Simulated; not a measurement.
**HBr: geometry relaxation**

HBr, computed with RKS PBE0-D4/def2-TZVP.

Figures and captions count atoms from 1; the log counts them from 0 in places.

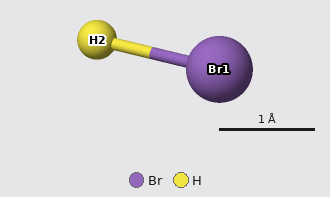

*The starting structure (ball-and-stick view, seen at an oblique angle; atoms are numbered from 1 in the order of the input).*

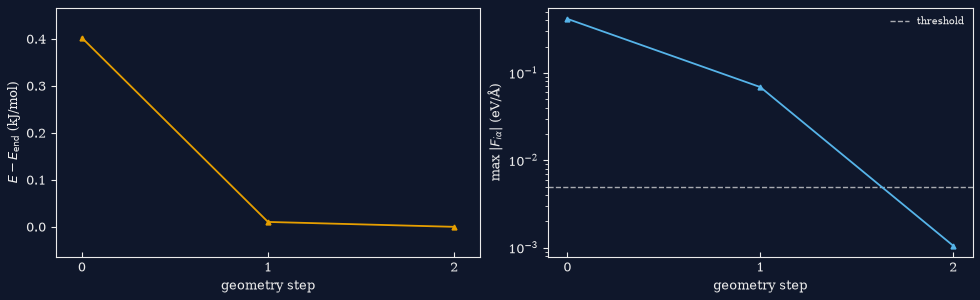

*Progress of the relaxation, step by step (the first geometry is step 0 here and step 1 in the log).*

Over 2 geometry steps the energy falls by 0.40 kJ/mol. Largest force component: 0.41 eV/Å at the start, 0.001 eV/Å at the end. The largest moves after the best rigid fit, 0.009 Å, are those of Br1 and H2. By element the largest moves are Br 0.009 Å, H 0.009 Å. Among the contacts that change: Br1–H2 1.439 → 1.421 Å. (Atoms are counted from 1 in the order of the input.)

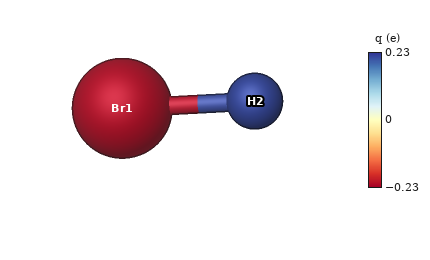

*Mulliken charges, as the colour of each atom (ball-and-stick view, seen at a tilt; atoms are numbered from 1 in the order of the input).*

By element: Br −0.22 and H +0.22 e.

The input and output of the run follow.

Input:
```yaml
crystal:
  periodic: [false, false, false]
  atoms:
    - {symbol: Br, position_ang: [0.673086, 0.668389, -2.947994]}
    - {symbol: H, position_ang: [0.388475, 0.168807, -1.629156]}
basis:
  gaussian: {orbitals: def2-TZVP}
hamiltonian: {xc: pbe0, dispersion: d4}
relax: {f_tol: 0.005, max_steps: 200}
```

Command:
```bash
dft run in.yaml --threads 4 --pin off --events-out ev --progress --plain --max-ram 9574MiB
```

Log:
```
Functional definition: PBE0
  name "PBE0"
  cite "Adamo & Barone, J. Chem. Phys. 110, 6158 (1999) doi:10.1063/1.478522"
  cite "Perdew, Burke & Ernzerhof, Phys. Rev. Lett. 77, 3865 (1996) doi:10.1103/PhysRevLett.77.3865"
  parent pbe
  parameter a = 0.25
  parameter kappa = 0.804
  parameter beta = 0.06672455060314922
  exchange = (1 - a)*pbe_x(kappa = kappa, mu = beta*pi^2/3) + a*exact_x
  correlation = pbe_c(beta = beta)
457 factors; their error is unknown
mean field evaluation 1: about -70054.0240 eV, gradient 6.5e0 eV
mean field evaluation 2: about -70054.0895 eV, gradient 3.7e0 eV
mean field evaluation 4: about -70054.1286 eV, gradient 6.9e-2 eV
mean field evaluation 8: about -70054.5686 eV, gradient 2.9e-3 eV
mean field -70054.56860362 eV, -2574.4579114910 hartree, gradient 2.7e-5 eV, S^2 0.000000; 0 other end points of the search recorded, 0 dependent functions left out
the calculation of the forces begins
reference -70054.56862092 eV, -2574.4579121266 hartree; 18, 18 occupied and 36, 36 virtual orbitals, 457 factors
relax step   1: F+E_penalty+E_count = -70054.57412895 eV  Δ(F+E_penalty+E_count) = +0.000e0 eV  max|allowed force component| = 4.146e-1 eV/Å  Δτ_max = 0.0000 Å  (23 SCF iters, accepted)
these checks for a lower state are left out or cut short: starts, cluster_reference, orbital_swaps, neighbouring_geometries, increment
457 factors; their error is unknown
mean field evaluation 16: about -70054.1321 eV, gradient 8.7e-4 eV
mean field -70054.57267228 eV, -2574.4580610115 hartree, gradient 9.2e-6 eV, S^2 0.000000; 0 other end points of the search recorded, 0 dependent functions left out
the calculation of the forces begins
reference -70054.57268956 eV, -2574.4580616465 hartree; 18, 18 occupied and 36, 36 virtual orbitals, 457 factors
relax step   2: F+E_penalty+E_count = -70054.57819256 eV  Δ(F+E_penalty+E_count) = -4.064e-3 eV  max|allowed force component| = 6.871e-2 eV/Å  Δτ_max = 0.0076 Å  (28 SCF iters, accepted)
these checks for a lower state are left out or cut short: starts, cluster_reference, orbital_swaps, neighbouring_geometries, increment
457 factors; their error is unknown
mean field -70054.57278215 eV, -2574.4580650490 hartree, gradient 9.1e-6 eV, S^2 0.000000; 0 other end points of the search recorded, 0 dependent functions left out
the calculation of the forces begins
reference -70054.57279942 eV, -2574.4580656839 hartree; 18, 18 occupied and 36, 36 virtual orbitals, 457 factors
relax step   3: F+E_penalty+E_count = -70054.57830145 eV  Δ(F+E_penalty+E_count) = -1.089e-4 eV  max|allowed force component| = 1.050e-3 eV/Å  Δτ_max = 0.0015 Å  (29 SCF iters, accepted)
457 factors; their error is unknown
mean field evaluation 32: about -70054.1322 eV, gradient 1.2e-4 eV
mean field -70054.57278215 eV, -2574.4580650490 hartree, gradient 9.1e-6 eV, S^2 0.000000; 1 other end points of the search recorded, 0 dependent functions left out
the calculation of the forces begins
reference -70054.57279942 eV, -2574.4580656839 hartree; 18, 18 occupied and 36, 36 virtual orbitals, 457 factors
Total energy: -70054.57831873 eV, -2574.4582685147 hartree
Atom 0 at     0.671284     0.665226    -2.939644 Å, force     0.000227     0.000398    -0.001050 eV/Å
Atom 1 at     0.390277     0.171970    -1.637506 Å, force    -0.000227    -0.000398     0.001050 eV/Å
Dipole moment:    -0.039235    -0.068870     0.181808 e Å
```

Trajectory as extended XYZ (Å, eV, eV/Å), 3 frames, from step=1 to step=3:
```
2
Properties=species:S:1:pos:R:3:forces:R:3 step=1 energy=-70054.57413
Br    0.6731    0.6684   -2.9480   -0.0895  -0.1570   0.4146
H     0.3885    0.1688   -1.6292    0.0895   0.1570  -0.4146
2
Properties=species:S:1:pos:R:3:forces:R:3 step=2 energy=-70054.57819
Br    0.6716    0.6657   -2.9410   -0.0148  -0.0260   0.0687
H     0.3900    0.1715   -1.6362    0.0148   0.0260  -0.0687
2
Properties=species:S:1:pos:R:3:forces:R:3 step=3 energy=-70054.57830
Br    0.6713    0.6652   -2.9396    0.0002   0.0004  -0.0010
H     0.3903    0.1720   -1.6375   -0.0002  -0.0004   0.0010
```

Summary:

| quantity | value |
| --- | --- |
| outcome | converged |
| total energy | −70054.5783 eV |
| mean-field energy | −70054.5728 eV |
| dispersion energy | −0.0055 eV |
| SCF solution under orbital rotations | stable |
| largest force (length of the vector) at the end | 0.001 eV/Å |
| dipole moment | 0.95 D |
| hardware | 4 threads of Arm Neoverse V1, 23 GiB of memory available, shared host |
| wall time | 0.95 s (CPU time 2.9 s) |
| peak memory | 0.46 GiB |
